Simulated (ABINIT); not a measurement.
**Ta (Im-3m): phonons and their coupling to the electrons**

Wanted: the coupling constant λ of Ta (Im-3m) at ambient pressure.

Method: DFT PBE, scalar-relativistic, plane waves, PseudoDojo norm-conserving pseudopotentials, in ABINIT 10.8.3.

### 1. Starting point

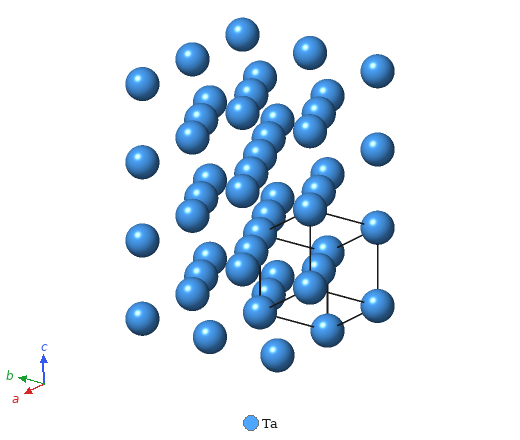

The starting structure, seen from a free direction (tantalum blue). 2×2×3 cells are drawn. This picture shows the conventional cell, with its axes. Some periodic images of atoms are drawn too.

### 2. A first look

A first run with smearing and empty bands tells whether the crystal has a gap, which decides between fixed occupations and smearing later on.

probe.abi reads:

```
# ground state
tolvrs 1.0d-08
prtden 1
prtwf 1

# basis, mesh and filling
ecut 25.0
ngkpt 8 8 8
nshiftk 1
shiftk 0.0 0.0 0.0
istwfk *1
occopt 7
tsmear 0.005
nband 12
nstep 100
diemac 9.0
prtebands 0
prtgsr 0

# cell and atoms
acell 3*1.0 Angstrom
rprim 
    -1.65128 1.65128 1.65128
    1.65128 -1.65128 1.65128
    1.65128 1.65128 -1.65128
ntypat 1
znucl 73
natom 1
typat 1
xred 
    0.0 0.0 0.0
pp_dirpath "./pseudo"
pseudos "Ta.upf"
```

On the command line:

```
$ OMP_NUM_THREADS=1 mpirun -n 4 abinit probe.abi > probe.log
```

Numbers of over 12 decimals in the logs are rounded to 6 here.

probe.abo, the main output file:

```text
[banners, grids, parts of the stress and lines that vanish by symmetry left out]
- input  file    -> probe.abi
- output file    -> probe.abo
- root for input  files -> probei
[...]
Symmetries : space group Im -3 m (#229); Bravais cI (body-center cubic)
[...]
mpw =         736          nfft =       19683          nkpt =          29
[...]
== DATASET  1 ==================================================================
[...]
cutoff_energies: {ecut:  25.0, pawecutdg:  -1.0, }
[...]
ETOT  1  -65.086383659514    -6.509E+01 2.848E-01 1.268E+01
 ETOT  2  -65.104027820649    -1.764E-02 8.181E-03 1.276E+00
 ETOT  3  -65.104368895875    -3.411E-04 3.073E-03 1.339E-03
 ETOT  4  -65.104369345014    -4.491E-07 1.055E-03 6.824E-06
 ETOT  5  -65.104369346810    -1.796E-09 1.192E-03 1.202E-08
 ETOT  6  -65.104369346812    -1.805E-12 2.083E-04 5.777E-11
 At SCF step    6       vres2   =  5.78E-11 < tolvrs=  1.00E-08 =>converged.
[...]
sigma(1 1)= -1.62363558E-05  sigma(3 2)=  0.00000000E+00
  sigma(2 2)= -1.62363558E-05  sigma(3 1)=  0.00000000E+00
  sigma(3 3)= -1.62363558E-05  sigma(2 1)=  0.00000000E+00
[...]
convergence: {deltae: -1.805E-12, res2:  5.777E-11, residm:  2.083E-04, diffor: null, }
etotal    :  -6.51043693E+01
[...]
sigma(1 1)= -1.62363558E-05  sigma(3 2)=  0.00000000E+00
  sigma(2 2)= -1.62363558E-05  sigma(3 1)=  0.00000000E+00
  sigma(3 3)= -1.62363558E-05  sigma(2 1)=  0.00000000E+00
[...]
- sigma(1 1)= -4.77690079E-01  sigma(3 2)=  0.00000000E+00
- sigma(2 2)= -4.77690079E-01  sigma(3 1)=  0.00000000E+00
- sigma(3 3)= -4.77690079E-01  sigma(2 1)=  0.00000000E+00
[...]
fcart     -0.0000000000E+00 -0.0000000000E+00 -0.0000000000E+00
           strten     -1.6236355760E-05 -1.6236355760E-05 -1.6236355760E-05
================================================================================

[key lines of the parts left out:]
pressure_GPa:   4.7769E-01
```

It took 3.2 s on 4 MPI ranks of AMD EPYC 9R14 (Zen 4), shared host; 12 s of CPU time.

Read from the output:

```
volume per atom   : 18.01 Å³
pressure          : 0.4777 GPa
gap on the k-mesh : 0 eV
```

No gap opens on this mesh, so smearing is kept; the printed pressure holds the stress of the finite basis too.

### 3. Relaxing the cell and atoms

The harmonic expansion needs vanishing forces, and a free crystal bears no stress, so cell and atoms are brought to rest. Stress is more sensitive to the basis than forces are: the last 3 Ha under the cutoff are smoothed with ecutsm, and the cutoff is raised above that of the later runs.

relax.abi reads:

```
# relaxation
ionmov 2
optcell 2
dilatmx 1.08
ntime 40
tolmxf 1.0d-05
tolvrs 1.0d-14
prtwf 0
prtden 0
chksymtnons 0

# basis, mesh and filling
ecut 32.0
ecutsm 3.0
ngkpt 12 12 12
nshiftk 1
shiftk 0.0 0.0 0.0
istwfk *1
occopt 7
tsmear 0.01
nband 12
nstep 100
diemac 1000000.0
prtebands 0
prtgsr 0

# cell and atoms
acell 3*1.0 Angstrom
rprim 
    -1.65128 1.65128 1.65128
    1.65128 -1.65128 1.65128
    1.65128 1.65128 -1.65128
ntypat 1
znucl 73
natom 1
typat 1
xred 
    0.0 0.0 0.0
pp_dirpath "./pseudo"
pseudos "Ta.upf"
```

On the command line:

```
$ OMP_NUM_THREADS=1 mpirun -n 4 abinit relax.abi > relax.log
```

relax.abo, the main output file:

```text
[banners, grids, parts of the stress and lines that vanish by symmetry left out]
- input  file    -> relax.abi
- output file    -> relax.abo
- root for input  files -> relaxi
[...]
Symmetries : space group Im -3 m (#229); Bravais cI (body-center cubic)
[...]
mpw =        1345          nfft =       27000          nkpt =          72
[...]
== DATASET  1 ==================================================================
[...]
cutoff_energies: {ecut:  32.0, pawecutdg:  -1.0, }
[...]
ETOT  1  -65.086091373450    -6.509E+01 1.683E-01 1.865E+01
 ETOT  2  -65.104052768587    -1.796E-02 1.070E-02 1.397E+00
 ETOT  3  -65.104328654635    -2.759E-04 3.496E-03 1.408E-03
 ETOT  4  -65.104328961784    -3.071E-07 2.001E-03 6.897E-06
 ETOT  5  -65.104328962921    -1.136E-09 8.833E-04 1.877E-08
[...]
At SCF step    8       vres2   =  9.18E-16 < tolvrs=  1.00E-14 =>converged.
[...]
sigma(1 1)= -1.02096925E-04  sigma(3 2)=  0.00000000E+00
  sigma(2 2)= -1.02096925E-04  sigma(3 1)=  0.00000000E+00
  sigma(3 3)= -1.02096925E-04  sigma(2 1)=  0.00000000E+00
[...]
convergence: {deltae:  6.537E-13, res2:  9.175E-16, residm:  2.809E-04, diffor: null, }
etotal    :  -6.51043290E+01
[...]
ETOT  1  -65.104211507274    -6.510E+01 1.032E-04 1.042E+00
[...]
At SCF step    7       vres2   =  7.73E-15 < tolvrs=  1.00E-14 =>converged.
[...]
sigma(1 1)= -4.08606859E-05  sigma(3 2)=  0.00000000E+00
  sigma(2 2)= -4.08606859E-05  sigma(3 1)=  0.00000000E+00
  sigma(3 3)= -4.08606859E-05  sigma(2 1)=  0.00000000E+00
[...]
convergence: {deltae:  2.416E-13, res2:  7.725E-15, residm:  4.095E-05, diffor: null, }
etotal    :  -6.51044088E+01
[...]
ETOT  1  -65.104332700226    -6.510E+01 3.348E-05 4.819E-01
[...]
At SCF step    7       vres2   =  3.67E-15 < tolvrs=  1.00E-14 =>converged.
[...]
sigma(1 1)= -5.92249985E-07  sigma(3 2)=  0.00000000E+00
  sigma(2 2)= -5.92249985E-07  sigma(3 1)=  0.00000000E+00
  sigma(3 3)= -5.92249985E-07  sigma(2 1)=  0.00000000E+00
[...]
convergence: {deltae: -1.847E-13, res2:  3.669E-15, residm:  1.145E-05, diffor: null, }
etotal    :  -6.51044245E+01
[...]
ETOT  1  -65.104424527929    -6.510E+01 7.580E-06 1.055E-04
[...]
ETOT  5  -65.104424548082    -3.979E-13 4.653E-06 1.422E-13
 ETOT  6  -65.104424548083    -7.958E-13 2.165E-06 4.316E-16
 At SCF step    6       vres2   =  4.32E-16 < tolvrs=  1.00E-14 =>converged.
[...]
sigma(1 1)= -3.51937151E-09  sigma(3 2)=  0.00000000E+00
  sigma(2 2)= -3.51937150E-09  sigma(3 1)=  0.00000000E+00
  sigma(3 3)= -3.51937151E-09  sigma(2 1)=  0.00000000E+00
[...]
convergence: {deltae: -7.958E-13, res2:  4.316E-16, residm:  2.165E-06, diffor: null, }
etotal    :  -6.51044245E+01
[...]
At Broyd/MD step   4, gradients are converged :
[...]
sigma(1 1)= -3.51937151E-09  sigma(3 2)=  0.00000000E+00
  sigma(2 2)= -3.51937150E-09  sigma(3 1)=  0.00000000E+00
  sigma(3 3)= -3.51937151E-09  sigma(2 1)=  0.00000000E+00
[...]
- sigma(1 1)= -1.03543485E-04  sigma(3 2)=  0.00000000E+00
- sigma(2 2)= -1.03543484E-04  sigma(3 1)=  0.00000000E+00
- sigma(3 3)= -1.03543485E-04  sigma(2 1)=  0.00000000E+00
[...]
fcart     -0.0000000000E+00 -0.0000000000E+00 -0.0000000000E+00
           strten     -3.5193715095E-09 -3.5193714991E-09 -3.5193715060E-09
================================================================================

[key lines of the parts left out:]
pressure_GPa:   1.0354E-04
Total energy (etotal) [Ha]= -6.51044245480831E+01
```

Elapsed: 21 s, on 4 MPI ranks.

Relaxation path:

```tsv
step	energy less that of the first step (eV)	largest force (eV/Å)	volume (Å³)
1	0.0000	0.0000	18.01
2	-0.0022	0.0000	18.18
3	-0.0026	0.0000	18.29
4	-0.0026	0.0000	18.29
```

```tsv
conventional cell, symmetrised	before	after	change
a (Å)	3.303	3.320	+0.5 %
b (Å)	3.303	3.320	+0.5 %
c (Å)	3.303	3.320	+0.5 %
volume (Å³/atom)	18.01	18.29	+1.6 %
```

The relaxed structure:

```
Ta
1.0
    -1.65982    1.65982    1.65982
     1.65982   -1.65982    1.65982
     1.65982    1.65982   -1.65982
Ta
1
Cartesian
  0.0000 0.0000 0.0000
```

Numbers from this step:

* volume per atom: 18.29 Å³
* pressure: 1.04e-4 GPa

The volume changes by +1.6 % in this run and stands +1.6 % from the first cell.

### 4. Self-consistent run for the response

The response is built on these wavefunctions, so the potential is converged far more tightly than an energy would need. Smearing stays on, as the first look found no gap above 0.3 eV.

gs.abi reads:

```
# ground state
tolvrs 1.0d-16
prtden 1
prtwf 1

# basis, mesh and filling
ecut 25.0
ngkpt 12 12 12
nshiftk 1
shiftk 0.0 0.0 0.0
istwfk *1
occopt 7
tsmear 0.01
nband 12
nstep 100
diemac 1000000.0
prtebands 0
prtgsr 0

# cell and atoms
acell 3*1.0 Angstrom
rprim 
    -1.659815452 1.659815452 1.659815452
    1.659815452 -1.659815452 1.659815452
    1.659815452 1.659815452 -1.659815452
ntypat 1
znucl 73
natom 1
typat 1
xred 
    0.0 0.0 0.0
pp_dirpath "./pseudo"
pseudos "Ta.upf"
```

On the command line:

```
$ OMP_NUM_THREADS=1 mpirun -n 4 abinit gs.abi > gs.log
```

gs.abo, the main output file:

```text
[banners, grids, parts of the stress and lines that vanish by symmetry left out]
- input  file    -> gs.abi
- output file    -> gs.abo
- root for input  files -> gsi
[...]
Symmetries : space group Im -3 m (#229); Bravais cI (body-center cubic)
[...]
mpw =         747          nfft =       19683          nkpt =          72
[...]
== DATASET  1 ==================================================================
[...]
cutoff_energies: {ecut:  25.0, pawecutdg:  -1.0, }
[...]
ETOT  1  -65.087734590452    -6.509E+01 2.109E-01 1.430E+01
 ETOT  2  -65.103934807864    -1.620E-02 3.988E-02 1.157E+00
 ETOT  3  -65.104252107756    -3.173E-04 2.853E-03 1.690E-03
 ETOT  4  -65.104252645434    -5.377E-07 4.261E-03 9.726E-06
 ETOT  5  -65.104252648085    -2.650E-09 2.714E-03 3.014E-08
 ETOT  6  -65.104252648091    -6.665E-12 1.584E-03 7.355E-11
 ETOT  7  -65.104252648091    -8.527E-14 7.266E-04 1.476E-12
 ETOT  8  -65.104252648091     7.958E-13 3.643E-04 5.868E-16
 ETOT  9  -65.104252648091    -5.684E-13 4.107E-04 1.027E-17
 At SCF step    9       vres2   =  1.03E-17 < tolvrs=  1.00E-16 =>converged.
[...]
sigma(1 1)=  1.93404494E-05  sigma(3 2)=  0.00000000E+00
  sigma(2 2)=  1.93404494E-05  sigma(3 1)=  0.00000000E+00
  sigma(3 3)=  1.93404494E-05  sigma(2 1)=  0.00000000E+00
[...]
convergence: {deltae: -5.684E-13, res2:  1.027E-17, residm:  4.107E-04, diffor: null, }
etotal    :  -6.51042526E+01
[...]
sigma(1 1)=  1.93404494E-05  sigma(3 2)=  0.00000000E+00
  sigma(2 2)=  1.93404494E-05  sigma(3 1)=  0.00000000E+00
  sigma(3 3)=  1.93404494E-05  sigma(2 1)=  0.00000000E+00
[...]
- sigma(1 1)=  5.69015667E-01  sigma(3 2)=  0.00000000E+00
- sigma(2 2)=  5.69015667E-01  sigma(3 1)=  0.00000000E+00
- sigma(3 3)=  5.69015667E-01  sigma(2 1)=  0.00000000E+00
[...]
fcart     -0.0000000000E+00 -0.0000000000E+00 -0.0000000000E+00
           strten      1.9340449427E-05  1.9340449427E-05  1.9340449427E-05
================================================================================

[key lines of the parts left out:]
pressure_GPa:  -5.6902E-01
```

The job ended after 6.3 s (4 MPI ranks; 24 s of CPU time).

Numbers from this step:

```
pressure : -0.5690 GPa
```

The cell stands at -0.57 GPa: the relaxation ran with a smoothed and higher cutoff, and the difference is a stress of the finite basis.

[end of part 1 of 5]

[Host names and launcher messages were left out of these logs when they were recorded.]

[Logs are printed without paths, hosts, clocks, repeated set-up lines and the standing remarks that a program may print on its own settings, such as how far it seeks lower states.]

[Hosts, paths, dates, database ids (printed as entryN), source tags and the programs' standing remarks are cut or masked in the printed files.]
